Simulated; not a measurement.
# H₂Cl (doublet): from Hartree-Fock to the top rungs at distance Cl1–H2 along a hydrogen transfer = 1.403 Å, cc-pVDZ

Aim: climb from Hartree-Fock through coupled cluster and multireference methods for H₂Cl (doublet) at one geometry and basis, and see what each rung misses.

Program: an electronic-structure code, Gaussian basis. Level of theory: cc-pVDZ, core rule «outside noble gas», up to 5 orbitals frozen. These are calculated values, not measurements.

Plan: UHF; CCSD(T) on ROHF; CCSD(T) on UHF; BCCD(T) on ROHF; CISD; CCSDT(Q) on ROHF; CCSDT(Q) on UHF; CISDTQ; CCSDTQ on ROHF; CCSDTQ on UHF; CASSCF and MRCISD+Q, 3 electrons in 3 orbitals; CASSCF and NEVPT2, 3 electrons in 3 orbitals; CASSCF and MRCISD+Q, 9 electrons in 6 orbitals; CASSCF and NEVPT2, 9 electrons in 6 orbitals; Full CI.

### Step 1. The system

The geometry derives from fragments relaxed apart (PBE0/def2-TZVP) and kept rigid, so it is no stationary point. A hydrogen atom is moved between rigid fragments.

3 atoms, charge 0, spin multiplicity 2.

Atoms are counted from 1 here; the program's logs count them from 0.

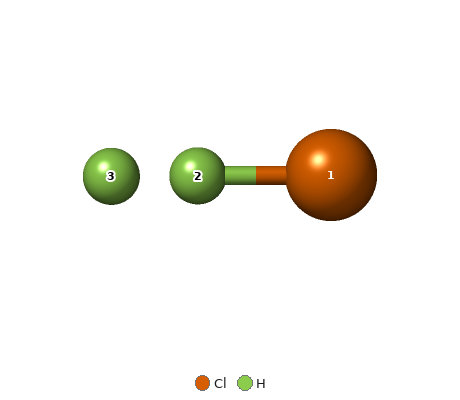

The structure; chlorine orange, hydrogen green; atoms are numbered from 1 in the order of the file.

In the tables R marks a restricted open-shell determinant and U an unrestricted one; 'pair' is the active space of 3 electrons in 3 orbitals; 'valence' is the active space of 9 electrons in 6 orbitals; energies count from the table's Hartree-Fock row.

### Step 2. UHF

in.yaml

```yaml
crystal:
  periodic: [false, false, false]
  atoms:
    - {symbol: Cl, position_ang: [0.000000, 0.000000, -1.239000]}
    - {symbol: H, position_ang: [0.000000, 0.000000, 0.164000]}
    - {symbol: H, position_ang: [0.000000, 0.000000, 1.075000]}
basis:
  gaussian: {orbitals: cc-pVDZ}
magnetization: {spin_polarized: true, initial_magnetization: 1}
hamiltonian: {xc: hf}
output: {orbitals: {seedname: orbitals}}
```

Started as:

```sh
$ dft run in.yaml --threads 1 --pin off --events-out ev --progress --plain --max-ram 3968MiB --backend cpu
```

Output:

```text
Functional definition: HF
  name "HF"
  cite "Fock, Z. Phys. 61, 126 (1930) doi:10.1007/BF01340294"
  parent pbe
  exchange = exact_x
  correlation = 0
280 factors; integrals over basis functions are off by at most 1.5e-3 eV
mean field evaluation 1: about -12531.8839 eV, gradient 8.3e0 eV
mean field evaluation 2: about -12531.8960 eV, gradient 8.3e0 eV
mean field evaluation 4: about -12532.5588 eV, gradient 1.4e0 eV
mean field evaluation 8: about -12532.5879 eV, gradient 2.6e-4 eV
mean field -12532.58794276 eV, -460.5641120033 hartree, gradient 3.3e-5 eV, S^2 0.780643; 0 other end points of the search recorded, 0 dependent functions left out
reference -12532.58794276 eV, -460.5641120033 hartree; 10, 9 occupied and 18, 19 virtual orbitals, 280 factors
Total energy: -12532.58794276 eV, -460.5641120033 hartree
```

Wall time 0.15 s (1 thread of AMD EPYC 7R13, shared host).

From the report: ⟨S²⟩ of the determinant 0.781 (pure doublet: 0.75).

### Step 3. CCSD(T) on ROHF

in.yaml: that of step 2 with these lines changed.

```diff
@@ -8,4 +8,3 @@
   gaussian: {orbitals: cc-pVDZ}
-magnetization: {spin_polarized: true, initial_magnetization: 1}
-hamiltonian: {xc: hf}
-output: {orbitals: {seedname: orbitals}}
+magnetization: {spin_polarized: false, initial_magnetization: 1}
+correlation: {method: ccsd_t, electrons: outside_noble_gas}
```

Same command.

Output, cut to the lines that bear on the results:

```text
Functional definition: HF
  name "HF"
  cite "Fock, Z. Phys. 61, 126 (1930) doi:10.1007/BF01340294"
  parent pbe
[...]
280 factors; integrals over basis functions are off by at most 1.5e-3 eV
[...]
mean field -12532.33564211 eV, -460.5548401254 hartree, gradient 7.5e-6 eV, S^2 0.750000; 3 other end points of the search recorded, 0 dependent functions left out
determinant -12532.33564211 eV, -460.5548401254 hartree, with singles and doubles -12537.33011156 eV, -460.7383834921 hartree
determinant -12530.18137031 eV, -460.4756720967 hartree, with singles and doubles -12535.01465905 eV, -460.6532921820 hartree
5 core orbitals not correlated: weight in the atoms' cores, before any rotation towards them, 1.000 or more for the frozen orbitals, at most 0.000 for the correlated occupied ones
reference -12532.33564211 eV, -460.5548401254 hartree; 5, 4 occupied and 18, 19 virtual orbitals, 280 factors
second order -4.34435782 eV of doubles, -0.12479512 eV of singles
cycle   1  -4.99444033 eV  change    2.9e-5 eV  update   2.2e-4
[...]
cycle   6  -4.99439196 eV  change   -3.9e-6 eV  update   1.3e-6
perturbative correction -0.08298920 eV, -0.0030497967 hartree
Total energy: -12537.41302327 eV, -460.7414304413 hartree
```

Wall time 0.64 s (1 thread of AMD EPYC 7R13, shared host).

From the report: correlation -5.0774 eV; T1 0.023; largest double amplitude 0.06.

### Step 4. CCSD(T) on UHF

in.yaml: that of step 3 with these lines changed.

```diff
@@ -8,3 +8,3 @@
   gaussian: {orbitals: cc-pVDZ}
-magnetization: {spin_polarized: false, initial_magnetization: 1}
+magnetization: {spin_polarized: true, initial_magnetization: 1}
 correlation: {method: ccsd_t, electrons: outside_noble_gas}
```

The command is unchanged.

Output, cut to the lines that bear on the results:

```text
Functional definition: HF
  name "HF"
  cite "Fock, Z. Phys. 61, 126 (1930) doi:10.1007/BF01340294"
  parent pbe
[...]
280 factors; integrals over basis functions are off by at most 1.5e-3 eV
[...]
mean field -12532.58794276 eV, -460.5641120033 hartree, gradient 2.0e-6 eV, S^2 0.780643; 1 other end points of the search recorded, 0 dependent functions left out
determinant -12532.58794276 eV, -460.5641120033 hartree, with singles and doubles -12537.33635435 eV, -460.7386129106 hartree
determinant -12530.29852380 eV, -460.4799774083 hartree, with singles and doubles -12535.01748885 eV, -460.6533961750 hartree
5 core orbitals not correlated: weight in the atoms' cores, before any rotation towards them, 1.000 or more for the frozen orbitals, at most 0.000 for the correlated occupied ones
reference -12532.58794276 eV, -460.5641120033 hartree; 5, 4 occupied and 18, 19 virtual orbitals, 280 factors
second order -4.17487499 eV of doubles, -0.00000000 eV of singles
cycle   1  -4.74864740 eV  change   -2.4e-4 eV  update   3.7e-4
[...]
cycle   6  -4.74877006 eV  change   -3.2e-6 eV  update   1.0e-6
perturbative correction -0.07652349 eV, -0.0028121866 hartree
Total energy: -12537.41323632 eV, -460.7414382707 hartree
```

Wall time 0.61 s (1 thread of AMD EPYC 7R13, shared host).

From the report: ⟨S²⟩ of the determinant 0.781 (pure doublet: 0.75); correlation -4.8253 eV; T1 0.012; largest double amplitude 0.06.

### Step 5. BCCD(T) on ROHF

in.yaml: that of step 4 with these lines changed.

```diff
@@ -8,3 +8,3 @@
   gaussian: {orbitals: cc-pVDZ}
-magnetization: {spin_polarized: true, initial_magnetization: 1}
-correlation: {method: ccsd_t, electrons: outside_noble_gas}
+magnetization: {spin_polarized: false, initial_magnetization: 1}
+correlation: {method: bccd_t, electrons: outside_noble_gas}
```

The command is unchanged.

Output, cut to the lines that bear on the results:

```text
Functional definition: HF
  name "HF"
  cite "Fock, Z. Phys. 61, 126 (1930) doi:10.1007/BF01340294"
  parent pbe
[...]
280 factors; integrals over basis functions are off by at most 1.5e-3 eV
[...]
mean field -12532.33564211 eV, -460.5548401254 hartree, gradient 7.5e-6 eV, S^2 0.750000; 3 other end points of the search recorded, 0 dependent functions left out
determinant -12532.33564211 eV, -460.5548401254 hartree, with singles and doubles -12537.33011156 eV, -460.7383834921 hartree
determinant -12530.18137031 eV, -460.4756720967 hartree, with singles and doubles -12535.01465905 eV, -460.6532921820 hartree
5 core orbitals not correlated: weight in the atoms' cores, before any rotation towards them, 1.000 or more for the frozen orbitals, at most 0.000 for the correlated occupied ones
reference -12532.33564211 eV, -460.5548401254 hartree; 5, 4 occupied and 18, 19 virtual orbitals, 280 factors
second order -4.34435782 eV of doubles, -0.12479512 eV of singles
cycle   1  -5.00200026 eV  change   -7.5e-3 eV  update   5.4e-3
[...]
cycle   8  -4.99859983 eV  change   -3.4e-6 eV  update   4.2e-6
perturbative correction -0.07900992 eV, -0.0029035609 hartree
Total energy: -12537.41325185 eV, -460.7414388417 hartree
```

It took 0.82 s on 1 thread of AMD EPYC 7R13, shared host.

From the report: correlation -5.0776 eV; largest double amplitude 0.06.

### Step 6. CISD

in.yaml: that of step 5 with these lines changed.

```diff
@@ -9,2 +9,2 @@
 magnetization: {spin_polarized: false, initial_magnetization: 1}
-correlation: {method: bccd_t, electrons: outside_noble_gas}
+correlation: {active_space: {ras: {orbitals: [4, 1, 18], electrons: 9, max_holes: 2, max_particles: 2}, fixed_orbitals: true}}
```

Launched as before.

Output:

```text
Functional definition: HF
  name "HF"
  cite "Fock, Z. Phys. 61, 126 (1930) doi:10.1007/BF01340294"
  parent pbe
  exchange = exact_x
  correlation = 0
280 factors; integrals over basis functions are off by at most 1.5e-3 eV
mean field evaluation 1: about -12531.8411 eV, gradient 9.4e0 eV
mean field evaluation 2: about -12531.8516 eV, gradient 9.4e0 eV
mean field evaluation 4: about -12532.3169 eV, gradient 1.1e0 eV
mean field evaluation 8: about -12532.3350 eV, gradient 1.3e-1 eV
mean field evaluation 16: about -12530.1699 eV, gradient 1.6e0 eV
mean field evaluation 32: about -12530.1699 eV, gradient 1.6e0 eV
mean field -12532.33564211 eV, -460.5548401254 hartree, gradient 7.5e-6 eV, S^2 0.750000; 3 other end points of the search recorded, 0 dependent functions left out
reference -12532.33564211 eV, -460.5548401254 hartree; 10, 9 occupied and 18, 19 virtual orbitals, 280 factors
state -12537.10091008 eV, -460.7299604933 hartree
Total energy: -12537.10091008 eV, -460.7299604933 hartree
```

It took 0.58 s on 1 thread of AMD EPYC 7R13, shared host.

From the report: 3,800 determinants.

### Step 7. CCSDT(Q) on ROHF

in.yaml: that of step 6 with these lines changed.

```diff
@@ -9,2 +9,2 @@
 magnetization: {spin_polarized: false, initial_magnetization: 1}
-correlation: {active_space: {ras: {orbitals: [4, 1, 18], electrons: 9, max_holes: 2, max_particles: 2}, fixed_orbitals: true}}
+correlation: {method: ccsdt_q, electrons: outside_noble_gas}
```

Same command.

Output, cut to the lines that bear on the results:

```text
Functional definition: HF
  name "HF"
  cite "Fock, Z. Phys. 61, 126 (1930) doi:10.1007/BF01340294"
  parent pbe
[...]
474 factors; integrals over basis functions are off by at most 2.1e-7 eV
[...]
mean field -12532.33565187 eV, -460.5548404841 hartree, gradient 4.9e-6 eV, S^2 0.750000; 3 other end points of the search recorded, 0 dependent functions left out
determinant -12532.33565187 eV, -460.5548404841 hartree, with singles and doubles -12537.33014220 eV, -460.7383846183 hartree
determinant -12530.18138175 eV, -460.4756725172 hartree, with singles and doubles -12535.01468143 eV, -460.6532930045 hartree
5 core orbitals not correlated: weight in the atoms' cores, before any rotation towards them, 1.000 or more for the frozen orbitals, at most 0.000 for the correlated occupied ones
reference -12532.33565187 eV, -460.5548404841 hartree; 5, 4 occupied and 18, 19 virtual orbitals, 474 factors
second order -4.34438481 eV of doubles, -0.12479526 eV of singles
cycle   1  -4.85401761 eV  change   -3.8e-1 eV  update   4.6e-2
[...]
cycle  13  -5.08701647 eV  change   -4.2e-7 eV  update   2.4e-7
perturbative correction -0.00779345 eV, -0.0002864041 hartree
Total energy: -12537.43046179 eV, -460.7420712953 hartree
```

Wall time 4.3 s (1 thread of AMD EPYC 7R13, shared host).

From the report: correlation -5.0948 eV; T1 0.024; largest double amplitude 0.07.

### Step 8. CCSDT(Q) on UHF

in.yaml: that of step 7 with these lines changed.

```diff
@@ -8,3 +8,3 @@
   gaussian: {orbitals: cc-pVDZ}
-magnetization: {spin_polarized: false, initial_magnetization: 1}
+magnetization: {spin_polarized: true, initial_magnetization: 1}
 correlation: {method: ccsdt_q, electrons: outside_noble_gas}
```

The command is unchanged.

Output, cut to the lines that bear on the results:

```text
Functional definition: HF
  name "HF"
  cite "Fock, Z. Phys. 61, 126 (1930) doi:10.1007/BF01340294"
  parent pbe
[...]
474 factors; integrals over basis functions are off by at most 2.1e-7 eV
[...]
mean field -12532.58795280 eV, -460.5641123723 hartree, gradient 1.7e-6 eV, S^2 0.780643; 1 other end points of the search recorded, 0 dependent functions left out
determinant -12532.58795280 eV, -460.5641123723 hartree, with singles and doubles -12537.33638489 eV, -460.7386140330 hartree
determinant -12530.29853541 eV, -460.4799778348 hartree, with singles and doubles -12535.01751136 eV, -460.6533970024 hartree
5 core orbitals not correlated: weight in the atoms' cores, before any rotation towards them, 1.000 or more for the frozen orbitals, at most 0.000 for the correlated occupied ones
reference -12532.58795280 eV, -460.5641123723 hartree; 5, 4 occupied and 18, 19 virtual orbitals, 474 factors
second order -4.17490080 eV of doubles, -0.00000000 eV of singles
cycle   1  -4.59037432 eV  change   -4.2e-1 eV  update   4.7e-2
[...]
cycle  13  -4.83525677 eV  change   -8.5e-7 eV  update   3.7e-7
perturbative correction -0.00729552 eV, -0.0002681054 hartree
Total energy: -12537.43050510 eV, -460.7420728866 hartree
```

Run time: 3.5 s. Hardware: 1 thread of AMD EPYC 7R13, shared host.

From the report: ⟨S²⟩ of the determinant 0.781 (pure doublet: 0.75); correlation -4.8426 eV; T1 0.012; largest double amplitude 0.06.

### Step 9. CISDTQ

in.yaml: that of step 8 with these lines changed.

```diff
@@ -8,3 +8,3 @@
   gaussian: {orbitals: cc-pVDZ}
-magnetization: {spin_polarized: true, initial_magnetization: 1}
-correlation: {method: ccsdt_q, electrons: outside_noble_gas}
+magnetization: {spin_polarized: false, initial_magnetization: 1}
+correlation: {active_space: {ras: {orbitals: [4, 1, 18], electrons: 9, max_holes: 4, max_particles: 4}, fixed_orbitals: true}}
```

Started as:

```sh
$ dft run in.yaml --threads 2 --pin off --events-out ev --progress --plain --max-ram 23808MiB --backend cuda --devices 0, --max-vram 18GiB
```

Output:

```text
Functional definition: HF
  name "HF"
  cite "Fock, Z. Phys. 61, 126 (1930) doi:10.1007/BF01340294"
  parent pbe
  exchange = exact_x
  correlation = 0
280 factors; integrals over basis functions are off by at most 1.5e-3 eV
mean field evaluation 1: about -12531.8411 eV, gradient 9.4e0 eV
mean field evaluation 2: about -12531.8516 eV, gradient 9.4e0 eV
mean field evaluation 4: about -12532.3169 eV, gradient 1.1e0 eV
mean field evaluation 8: about -12532.3350 eV, gradient 1.3e-1 eV
mean field evaluation 16: about -12530.1699 eV, gradient 1.6e0 eV
mean field evaluation 32: about -12530.1699 eV, gradient 1.6e0 eV
mean field -12532.33564211 eV, -460.5548401254 hartree, gradient 7.5e-6 eV, S^2 0.750000; 3 other end points of the search recorded, 0 dependent functions left out
reference -12532.33564211 eV, -460.5548401254 hartree; 10, 9 occupied and 18, 19 virtual orbitals, 280 factors
state -12537.42256322 eV, -460.7417810279 hartree
Total energy: -12537.42256322 eV, -460.7417810279 hartree
```

It took 2.5 s on 1 × H100 (card shared with other runs) with 2 threads of AMD EPYC 7R13, shared host; peak host memory 0.8 GiB.

From the report: 937,310 determinants.

### Step 10. CCSDTQ on ROHF

in.yaml: that of step 9 with these lines changed.

```diff
@@ -9,2 +9,2 @@
 magnetization: {spin_polarized: false, initial_magnetization: 1}
-correlation: {active_space: {ras: {orbitals: [4, 1, 18], electrons: 9, max_holes: 4, max_particles: 4}, fixed_orbitals: true}}
+correlation: {method: ccsdtq, electrons: outside_noble_gas}
```

Launched as before.

Output, cut to the lines that bear on the results:

```text
Functional definition: HF
  name "HF"
  cite "Fock, Z. Phys. 61, 126 (1930) doi:10.1007/BF01340294"
  parent pbe
[...]
474 factors; integrals over basis functions are off by at most 2.1e-7 eV
[...]
mean field -12532.33565187 eV, -460.5548404841 hartree, gradient 4.9e-6 eV, S^2 0.750000; 3 other end points of the search recorded, 0 dependent functions left out
determinant -12532.33565187 eV, -460.5548404841 hartree, with singles and doubles -12537.33014205 eV, -460.7383846126 hartree
determinant -12530.18138175 eV, -460.4756725172 hartree, with singles and doubles -12535.01468085 eV, -460.6532929830 hartree
5 core orbitals not correlated: weight in the atoms' cores, before any rotation towards them, 1.000 or more for the frozen orbitals, at most 0.000 for the correlated occupied ones
reference -12532.33565187 eV, -460.5548404841 hartree; 5, 4 occupied and 18, 19 virtual orbitals, 474 factors
second order -4.34438481 eV of doubles, -0.12479526 eV of singles
cycle   1  -4.85401901 eV  change   -3.8e-1 eV  update   4.6e-2
[...]
cycle  13  -5.09511169 eV  change   -1.3e-7 eV  update   5.8e-7
Total energy: -12537.43076357 eV, -460.7420823852 hartree
```

It took 9 s on 1 × H100 (card shared with other runs) with 2 threads of AMD EPYC 7R13, shared host; peak host memory 0.84 GiB.

From the report: correlation -5.0951 eV; T1 0.024; largest double amplitude 0.07.

### Step 11. CCSDTQ on UHF

in.yaml: that of step 10 with these lines changed.

```diff
@@ -8,3 +8,3 @@
   gaussian: {orbitals: cc-pVDZ}
-magnetization: {spin_polarized: false, initial_magnetization: 1}
+magnetization: {spin_polarized: true, initial_magnetization: 1}
 correlation: {method: ccsdtq, electrons: outside_noble_gas}
```

The command is unchanged.

Output, cut to the lines that bear on the results:

```text
Functional definition: HF
  name "HF"
  cite "Fock, Z. Phys. 61, 126 (1930) doi:10.1007/BF01340294"
  parent pbe
[...]
474 factors; integrals over basis functions are off by at most 2.1e-7 eV
[...]
mean field -12532.58795280 eV, -460.5641123723 hartree, gradient 1.7e-6 eV, S^2 0.780643; 1 other end points of the search recorded, 0 dependent functions left out
determinant -12532.58795280 eV, -460.5641123723 hartree, with singles and doubles -12537.33638467 eV, -460.7386140248 hartree
determinant -12530.29853541 eV, -460.4799778348 hartree, with singles and doubles -12535.01751101 eV, -460.6533969895 hartree
5 core orbitals not correlated: weight in the atoms' cores, before any rotation towards them, 1.000 or more for the frozen orbitals, at most 0.000 for the correlated occupied ones
reference -12532.58795280 eV, -460.5641123723 hartree; 5, 4 occupied and 18, 19 virtual orbitals, 474 factors
second order -4.17490080 eV of doubles, -0.00000000 eV of singles
cycle   1  -4.59037564 eV  change   -4.2e-1 eV  update   4.8e-2
[...]
cycle  13  -4.84295101 eV  change   -4.6e-7 eV  update   9.0e-7
Total energy: -12537.43090381 eV, -460.7420875392 hartree
```

It took 9.5 s on 1 × H100 (card shared with other runs) with 2 threads of AMD EPYC 7R13, shared host; peak host memory 0.84 GiB.

From the report: ⟨S²⟩ of the determinant 0.781 (pure doublet: 0.75); correlation -4.8430 eV; T1 0.013; largest double amplitude 0.06.

### Step 12. CASSCF and MRCISD+Q, 3 electrons in 3 orbitals

in.yaml: that of step 11 with these lines changed.

```diff
@@ -8,3 +8,3 @@
   gaussian: {orbitals: cc-pVDZ}
-magnetization: {spin_polarized: true, initial_magnetization: 1}
-correlation: {method: ccsdtq, electrons: outside_noble_gas}
+magnetization: {spin_polarized: false, initial_magnetization: 1}
+correlation: {method: fic_mrcisd_q, electrons: outside_noble_gas, active_space: {window: {electrons: 3, orbitals: 3}}}
```

Started as:

```sh
$ dft run in.yaml --threads 1 --pin off --events-out ev --progress --plain --max-ram 3968MiB --backend cpu
```

Output, cut to the lines that bear on the results:

```text
Functional definition: HF
  name "HF"
  cite "Fock, Z. Phys. 61, 126 (1930) doi:10.1007/BF01340294"
  parent pbe
[...]
280 factors; integrals over basis functions are off by at most 1.5e-3 eV
[...]
mean field -12532.33564211 eV, -460.5548401254 hartree, gradient 7.5e-6 eV, S^2 0.750000; 3 other end points of the search recorded, 0 dependent functions left out
reference -12532.33564211 eV, -460.5548401254 hartree; 10, 9 occupied and 18, 19 virtual orbitals, 280 factors
state -12533.01145865 eV, -460.5796759250 hartree
contracted CI cycle   1: correlation 0.00000000 eV, 0.0000000000 hartree, residual 1.76e1 eV
contracted CI cycle   2: correlation -4.08263044 eV, -0.1500339013 hartree, residual 2.36e0 eV
contracted CI cycle   3: correlation -4.16334138 eV, -0.1529999736 hartree, residual 5.47e-1 eV
contracted CI cycle   4: correlation -4.16780919 eV, -0.1531641626 hartree, residual 1.35e-1 eV
contracted CI cycle   5: correlation -4.16809074 eV, -0.1531745096 hartree, residual 4.82e-2 eV
contracted CI cycle   6: correlation -4.16812766 eV, -0.1531758661 hartree, residual 1.75e-2 eV
contracted CI cycle   7: correlation -4.16813209 eV, -0.1531760289 hartree, residual 5.18e-3 eV
contracted CI cycle   8: correlation -4.16813250 eV, -0.1531760442 hartree, residual 1.40e-3 eV
state -12533.01145865 eV, -460.5796759250 hartree; corrected -12537.42739373 eV, -460.7419585459 hartree
Total energy: -12537.42739373 eV, -460.7419585459 hartree
```

It took 0.54 s on 1 thread of AMD EPYC 7R13, shared host.

From the report: 9 determinants; active occupations 1.97, 1.00, 0.03.

### Step 13. CASSCF and NEVPT2, 3 electrons in 3 orbitals

in.yaml: that of step 12 with these lines changed.

```diff
@@ -9,2 +9,2 @@
 magnetization: {spin_polarized: false, initial_magnetization: 1}
-correlation: {method: fic_mrcisd_q, electrons: outside_noble_gas, active_space: {window: {electrons: 3, orbitals: 3}}}
+correlation: {method: sc_nevpt2, electrons: outside_noble_gas, active_space: {window: {electrons: 3, orbitals: 3}}}
```

The command is unchanged.

Output:

```text
Functional definition: HF
  name "HF"
  cite "Fock, Z. Phys. 61, 126 (1930) doi:10.1007/BF01340294"
  parent pbe
  exchange = exact_x
  correlation = 0
280 factors; integrals over basis functions are off by at most 1.5e-3 eV
mean field evaluation 1: about -12531.8411 eV, gradient 9.4e0 eV
mean field evaluation 2: about -12531.8516 eV, gradient 9.4e0 eV
mean field evaluation 4: about -12532.3169 eV, gradient 1.1e0 eV
mean field evaluation 8: about -12532.3350 eV, gradient 1.3e-1 eV
mean field evaluation 16: about -12530.1699 eV, gradient 1.6e0 eV
mean field evaluation 32: about -12530.1699 eV, gradient 1.6e0 eV
mean field -12532.33564211 eV, -460.5548401254 hartree, gradient 7.5e-6 eV, S^2 0.750000; 3 other end points of the search recorded, 0 dependent functions left out
reference -12532.33564211 eV, -460.5548401254 hartree; 10, 9 occupied and 18, 19 virtual orbitals, 280 factors
state -12533.01145865 eV, -460.5796759250 hartree
state -12533.01145865 eV, -460.5796759250 hartree; corrected -12536.85977747 eV, -460.7210990331 hartree
Total energy: -12536.85977747 eV, -460.7210990331 hartree
```

Wall time 0.39 s (1 thread of AMD EPYC 7R13, shared host).

From the report: 9 determinants; active occupations 1.97, 1.00, 0.03.

(Part 1 of 2 ends here.)
